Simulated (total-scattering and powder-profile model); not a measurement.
# How small crystallites broaden the lines of CrGe

CrGe in the cubic space group P2₁3; a = 4.768 Å (computed by DFT). The lines were simulated for Cu Kα₁ and Kα₂ radiation with everything equal but the crystallites: large ones, ones of 12 nm and 8 nm, and ones with a microstrain of 0.2 %. The left panel shows the shape that the simulation gives one line, without its neighbours; the right one shows the widths of all lines. All widths are those of the Kα₁ line alone; the Kα₂ line beside it widens the peak that is measured.

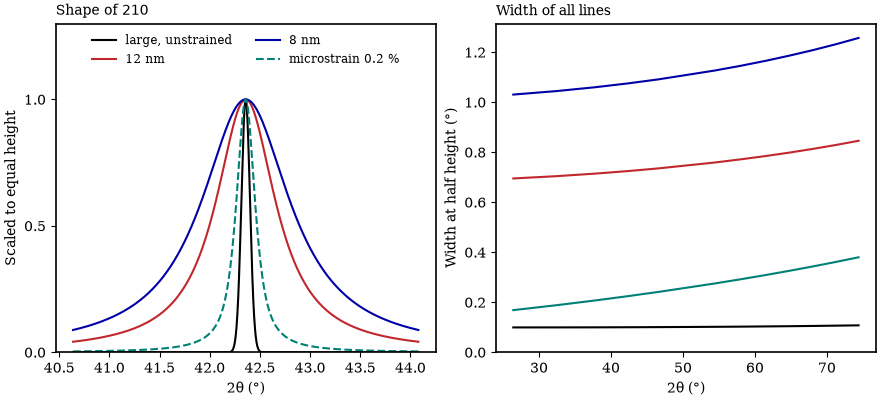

(210) at 42.4° is 0.100° wide for large, unstrained crystallites, which is the instrument's share, and 1.075° for crystallites of 8 nm. Scherrer's formula D = 0.9λ/(β cos θ), with the difference of 0.975° as β, gives 8.7 nm against the 8 nm put in; the two widths don't simply add, since the instrument's part is Gaussian and that of the size Lorentzian. Microstrain, a spread of the lattice constants, broadens lines by 4ε tan θ and so acts most at high angles (0.169° to 0.380° wide over this range at 0.2 %), while the size broadens them by 1/cos θ, nearly evenly at low angles. That difference tells the two apart. Whether CrGe takes this structure at room conditions isn't tested here.
